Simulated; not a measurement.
**CHMg (doublet): correlated methods under varied settings at angle C1–Mg2–H3 = 161.7°**

What do other methods and options give for CHMg (doublet) at this geometry, and how long do they take?

Computed with an electronic-structure code, Gaussian basis. Level: the settings change from run to run.

29 further runs of the same task are left out: 12 for a known fault of the program, 14 that didn't finish, 3 set aside as unsound or not needed. Runs told in other sessions of the task aren't counted.

### 1 What is computed

The geometry derives from a PBE0/def2-TZVP stationary point (not a proven minimum). One angle is set to the value named; bond lengths are kept.

3 atoms, charge 0, spin multiplicity 2.

Atoms are counted from 1 here; the program's logs count them from 0.

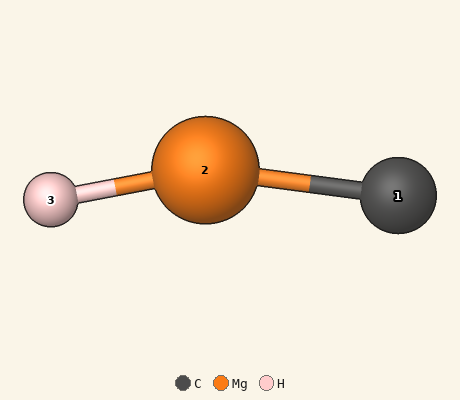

The geometry (carbon dark grey, magnesium orange, hydrogen pink); atoms are numbered from 1 in the order of the file.

Geometry (Å):

```xyz
3

C     0.13237    0.00000    1.93847
Mg   -0.20108    0.00000   -0.13177
H     0.06870    0.00000   -1.80670
```

### 2 BCCD on ROHF/6-31G

Input file in.yaml:

```yaml
crystal:
  periodic: [false, false, false]
  atoms:
    - {symbol: C, position_ang: [0.132375, 0.000000, 1.938468]}
    - {symbol: Mg, position_ang: [-0.201077, 0.000000, -0.131770]}
    - {symbol: H, position_ang: [0.068702, 0.000000, -1.806698]}
basis:
  gaussian: {orbitals: 6-31G}
magnetization: {spin_polarized: false, initial_magnetization: 1}
correlation: {method: bccd, electrons: all}
scf: {lower_state_search: off}
```

Launch:

```bash
> dft run in.yaml --threads 1 --pin off --events-out ev --progress --plain --max-ram 2393MiB
```

Output:

```text
Functional definition: HF
  name "HF"
  cite "Fock, Z. Phys. 61, 126 (1930) doi:10.1007/BF01340294"
  parent pbe
  exchange = exact_x
  correlation = 0
these checks for a lower state are left out or cut short: stability, starts, cluster_reference, orbital_swaps, neighbouring_geometries, increment
291 factors; integrals over basis functions are off by at most 9.9e-5 eV
mean field evaluation 1: about -6470.3476 eV, gradient 8.7e0 eV
mean field evaluation 2: about -6470.3691 eV, gradient 8.7e0 eV
mean field evaluation 4: about -6471.1020 eV, gradient 1.3e0 eV
mean field evaluation 8: about -6471.1273 eV, gradient 4.7e-3 eV
mean field -6471.12734096 eV, -237.8095434928 hartree, gradient 2.5e-6 eV, S^2 0.750000; 0 other end points of the search recorded, 0 dependent functions left out
reference -6471.12734096 eV, -237.8095434928 hartree; 10, 9 occupied and 14, 15 virtual orbitals, 291 factors
second order -1.78471731 eV of doubles, -0.00834039 eV of singles
cycle   1  -2.21440344 eV  change   -4.2e-1 eV  update   7.0e-2
cycle   2  -2.45857564 eV  change   -2.4e-1 eV  update   3.5e-2
cycle   3  -2.49932447 eV  change   -4.1e-2 eV  update   1.6e-2
cycle   4  -2.49945230 eV  change   -1.3e-4 eV  update   9.1e-3
cycle   5  -2.50352321 eV  change   -4.1e-3 eV  update   6.0e-3
cycle   6  -2.50653071 eV  change   -3.0e-3 eV  update   4.0e-3
cycle   7  -2.50781670 eV  change   -1.3e-3 eV  update   2.5e-3
cycle   8  -2.51017152 eV  change   -2.4e-3 eV  update   1.4e-3
cycle   9  -2.51039025 eV  change   -2.2e-4 eV  update   9.5e-4
cycle  10  -2.51033395 eV  change    5.6e-5 eV  update   7.1e-4
cycle  11  -2.51044346 eV  change   -1.1e-4 eV  update   5.9e-4
cycle  12  -2.51043843 eV  change    5.0e-6 eV  update   4.8e-4
cycle  13  -2.51043883 eV  change   -4.1e-7 eV  update   3.7e-4
cycle  14  -2.51008933 eV  change    3.5e-4 eV  update   2.5e-4
cycle  15  -2.51000979 eV  change    8.0e-5 eV  update   1.1e-4
cycle  16  -2.51008864 eV  change   -7.9e-5 eV  update   6.0e-5
cycle  17  -2.51013708 eV  change   -4.8e-5 eV  update   3.7e-5
cycle  18  -2.51014226 eV  change   -5.2e-6 eV  update   2.5e-5
cycle  19  -2.51012451 eV  change    1.8e-5 eV  update   1.7e-5
cycle  20  -2.51011142 eV  change    1.3e-5 eV  update   1.1e-5
Total energy: -6473.63745239 eV, -237.9017883862 hartree
Checks for a lower state left out: stability, starts, cluster_reference, orbital_swaps, neighbouring_geometries, increment
```

It took 0.63 s on 1 thread of Arm Neoverse V2, shared host.

From the report: correlation -2.5101 eV; largest double amplitude 0.07.

### 3 NEVPT4(SD)(1,8)/6-31G

in.yaml, as its differences from that of step 2:

```diff
@@ -9,3 +9,2 @@
 magnetization: {spin_polarized: false, initial_magnetization: 1}
-correlation: {method: bccd, electrons: all}
-scf: {lower_state_search: off}
+correlation: {method: fic_nevpt4_sd, electrons: outside_noble_gas, active_space: {window: {electrons: 1, orbitals: 8}}}
```

Same command.

Output:

```text
Functional definition: HF
  name "HF"
  cite "Fock, Z. Phys. 61, 126 (1930) doi:10.1007/BF01340294"
  parent pbe
  exchange = exact_x
  correlation = 0
291 factors; integrals over basis functions are off by at most 9.9e-5 eV
mean field evaluation 1: about -6470.3476 eV, gradient 8.7e0 eV
mean field evaluation 2: about -6470.3691 eV, gradient 8.7e0 eV
mean field evaluation 4: about -6471.1020 eV, gradient 1.3e0 eV
mean field evaluation 8: about -6471.1273 eV, gradient 4.7e-3 eV
mean field evaluation 16: about -6470.2226 eV, gradient 2.9e0 eV
mean field evaluation 32: about -6470.3481 eV, gradient 1.2e-4 eV
mean field evaluation 64: about -6471.1262 eV, gradient 2.2e-1 eV
mean field evaluation 96: about -6471.1272 eV, gradient 8.2e-3 eV
mean field evaluation 128: about -6471.1255 eV, gradient 1.9e-4 eV
mean field evaluation 160: about -6471.0854 eV, gradient 2.2e0 eV
mean field evaluation 192: about -6464.6471 eV, gradient 1.7e-6 eV
mean field -6471.12734096 eV, -237.8095434928 hartree, gradient 2.5e-6 eV, S^2 0.750000; 15 other end points of the search recorded, 0 dependent functions left out
reference -6471.12734096 eV, -237.8095434928 hartree; 10, 9 occupied and 14, 15 virtual orbitals, 291 factors
state -6471.12734096 eV, -237.8095434928 hartree
state -6471.12734096 eV, -237.8095434928 hartree; corrected -6473.35589882 eV, -237.8914414834 hartree
WARN: 7 active orbitals are nearly empty or full. The corrections depend on them more than the energy does, and are more stable in an active space without them
Total energy: -6473.35589882 eV, -237.8914414834 hartree
```

Wall time 3.8 s (1 thread of Arm Neoverse V2, shared host).

From the report: 5 determinants; active occupations 1.00, 0.00, 0.00, 0.00, 0.00, 0.00, 0.00, 0.00. The report marks this result as in doubt.

### 4 CASCI(5,7)/6-31G

Input file in.yaml:

```yaml
crystal:
  periodic: [false, false, false]
  atoms:
    - {symbol: C, position_ang: [0.132375, 0.000000, 1.938468]}
    - {symbol: Mg, position_ang: [-0.201077, 0.000000, -0.131770]}
    - {symbol: H, position_ang: [0.068702, 0.000000, -1.806698]}
basis:
  gaussian: {orbitals: 6-31G, point_charges: [{charge: -1.00, position_ang: [4.882, 0.813, 0.601]}]}
magnetization: {spin_polarized: false, initial_magnetization: 1}
correlation: {active_space: {window: {electrons: 5, orbitals: 7}, fixed_orbitals: true, states: [{multiplicity: 2, weights: [1, 1, 1, 1]}]}}
output: {forces: true}
```

Same command.

Output:

```text
Functional definition: HF
  name "HF"
  cite "Fock, Z. Phys. 61, 126 (1930) doi:10.1007/BF01340294"
  parent pbe
  exchange = exact_x
  correlation = 0
507 factors; integrals over basis functions are off by at most 1.5e-7 eV
mean field evaluation 1: about -6470.3978 eV, gradient 8.9e0 eV
mean field evaluation 2: about -6470.4194 eV, gradient 9.0e0 eV
mean field evaluation 4: about -6471.2039 eV, gradient 1.3e0 eV
mean field evaluation 8: about -6471.2303 eV, gradient 1.8e-3 eV
mean field evaluation 16: about -6471.2249 eV, gradient 9.9e-2 eV
mean field evaluation 32: about -6467.9516 eV, gradient 1.1e1 eV
mean field evaluation 64: about -6471.1623 eV, gradient 2.5e-2 eV
mean field evaluation 96: about -6471.2303 eV, gradient 1.0e-3 eV
mean field -6471.23032138 eV, -237.8133279533 hartree, gradient 2.3e-6 eV, S^2 0.750000; 10 other end points of the search recorded, 0 dependent functions left out
reference -6471.23032138 eV, -237.8133279533 hartree; 10, 9 occupied and 14, 15 virtual orbitals, 507 factors
state -6471.36312296 eV, -237.8182083214 hartree
state -6470.52514461 eV, -237.7874131849 hartree
state -6470.00089612 eV, -237.7681474082 hartree
state -6469.69605049 eV, -237.7569445381 hartree
the calculation of the forces begins
Total energy: -6470.39630355 eV, -237.7826783632 hartree
Atom 0 at     0.132375     0.000000     1.938468 Å, force    -0.488293    -0.079243     0.423904 eV/Å
Atom 1 at    -0.201077     0.000000    -0.131770 Å, force     0.621043     0.105915     0.772191 eV/Å
Atom 2 at     0.068702     0.000000    -1.806698 Å, force    -0.118070    -0.031177    -1.062600 eV/Å
Dipole moment:    -0.093027     0.016894    -1.014325 e Å
```

Wall time 0.66 s (1 thread of Arm Neoverse V2, shared host).

From the report: 735 determinants; active occupations (of the averaged states) 1.99, 1.42, 1.06, 0.51, 0.01, 0.01, 0.00.

### 5 CCSD on ROHF/6-31G

Input file in.yaml:

```yaml
crystal:
  periodic: [false, false, false]
  atoms:
    - {symbol: C, position_ang: [0.132375, 0.000000, 1.938468]}
    - {symbol: Mg, position_ang: [-0.201077, 0.000000, -0.131770]}
    - {symbol: H, position_ang: [0.068702, 0.000000, -1.806698]}
basis:
  gaussian: {orbitals: 6-31G}
magnetization: {spin_polarized: false, initial_magnetization: 1}
correlation: {method: ccsd, electrons: all}
```

Same command.

Output:

```text
Functional definition: HF
  name "HF"
  cite "Fock, Z. Phys. 61, 126 (1930) doi:10.1007/BF01340294"
  parent pbe
  exchange = exact_x
  correlation = 0
291 factors; integrals over basis functions are off by at most 9.9e-5 eV
mean field evaluation 1: about -6470.3476 eV, gradient 8.7e0 eV
mean field evaluation 2: about -6470.3691 eV, gradient 8.7e0 eV
mean field evaluation 4: about -6471.1020 eV, gradient 1.3e0 eV
mean field evaluation 8: about -6471.1273 eV, gradient 4.7e-3 eV
mean field evaluation 16: about -6471.0744 eV, gradient 1.3e0 eV
mean field evaluation 32: about -6471.1273 eV, gradient 5.8e-6 eV
mean field evaluation 64: about -6462.8802 eV, gradient 2.2e1 eV
mean field evaluation 96: about -6469.7137 eV, gradient 8.5e0 eV
mean field evaluation 128: about -6471.1273 eV, gradient 4.5e-3 eV
mean field evaluation 160: about -6471.1270 eV, gradient 1.2e-2 eV
mean field evaluation 192: about -6470.3332 eV, gradient 8.8e-1 eV
mean field evaluation 224: about -6455.0048 eV, gradient 1.2e0 eV
mean field evaluation 256: about -6471.1255 eV, gradient 1.1e-2 eV
mean field evaluation 288: about -6470.3497 eV, gradient 7.7e-3 eV
mean field evaluation 320: about -6470.1919 eV, gradient 3.0e0 eV
mean field evaluation 352: about -6469.3230 eV, gradient 7.8e-2 eV
mean field evaluation 384: about -6464.7907 eV, gradient 1.9e-1 eV
mean field evaluation 416: about -6470.3488 eV, gradient 2.2e-1 eV
mean field evaluation 448: about -6452.5637 eV, gradient 2.7e1 eV
mean field evaluation 480: about -6465.1297 eV, gradient 1.0e1 eV
mean field evaluation 512: about -6464.1979 eV, gradient 1.6e1 eV
mean field evaluation 544: about -6470.3150 eV, gradient 2.6e0 eV
mean field evaluation 576: about -6450.0848 eV, gradient 5.1e1 eV
mean field evaluation 608: about -6469.2479 eV, gradient 3.1e0 eV
mean field evaluation 640: about -6465.4911 eV, gradient 1.5e1 eV
mean field evaluation 672: about -6466.9685 eV, gradient 2.1e-3 eV
mean field -6471.12734096 eV, -237.8095434928 hartree, gradient 2.5e-6 eV, S^2 0.750000; 18 other end points of the search recorded, 0 dependent functions left out
mean field evaluation 704: about -6471.1455 eV, gradient 2.2e-1 eV
mean field evaluation 736: about -6470.4456 eV, gradient 6.2e0 eV
mean field evaluation 768: about -6471.8886 eV, gradient 4.1e-1 eV
mean field evaluation 800: about -6471.1484 eV, gradient 7.3e-3 eV
mean field evaluation 832: about -6471.8640 eV, gradient 6.3e-1 eV
mean field evaluation 864: about -6471.7020 eV, gradient 2.4e-5 eV
mean field evaluation 896: about -6471.8991 eV, gradient 3.4e-2 eV
mean field evaluation 928: about -6471.1484 eV, gradient 6.3e-6 eV
mean field evaluation 960: about -6470.5498 eV, gradient 1.8e0 eV
determinant -6471.12734096 eV, -237.8095434928 hartree, with singles and doubles -6473.63606078 eV, -237.9017372455 hartree
determinant -6471.12552939 eV, -237.8094769188 hartree, with singles and doubles -6473.63379446 eV, -237.9016539597 hartree
determinant -6470.34967362 eV, -237.7809647450 hartree, with singles and doubles -6472.91343363 eV, -237.8751811876 hartree
determinant -6470.34812690 eV, -237.7809079042 hartree, with singles and doubles -6472.91173541 eV, -237.8751187792 hartree
determinant -6469.32430282 eV, -237.7432830632 hartree, with singles and doubles -6472.01148678 eV, -237.8420352523 hartree
determinant -6469.32240401 eV, -237.7432132832 hartree, with singles and doubles -6472.01289097 eV, -237.8420868552 hartree
determinant -6464.64705891 eV, -237.5713975199 hartree, with singles and doubles -6467.36761360 eV, -237.6713760604 hartree
determinant -6471.12734096 eV, -237.8095434928 hartree, with singles and doubles -6473.64316377 eV, -237.9019982755 hartree
determinant -6471.12552939 eV, -237.8094769188 hartree, with singles and doubles -6473.64124859 eV, -237.9019278940 hartree
unrestricted determinant -6471.90236531 eV, -237.8380251121 hartree, S^2 1.6582
reference -6471.12734096 eV, -237.8095434928 hartree; 10, 9 occupied and 14, 15 virtual orbitals, 291 factors
second order -1.78471731 eV of doubles, -0.00834039 eV of singles
cycle   1  -2.51582295 eV  change   -1.5e-7 eV  update   5.8e-6
Total energy: -6473.64316392 eV, -237.9019982810 hartree
```

It took 2.8 s on 1 thread of Arm Neoverse V2, shared host.

From the report: correlation -2.5158 eV; T1 0.017; largest double amplitude 0.07.

(Continued in part 2 of 2.)
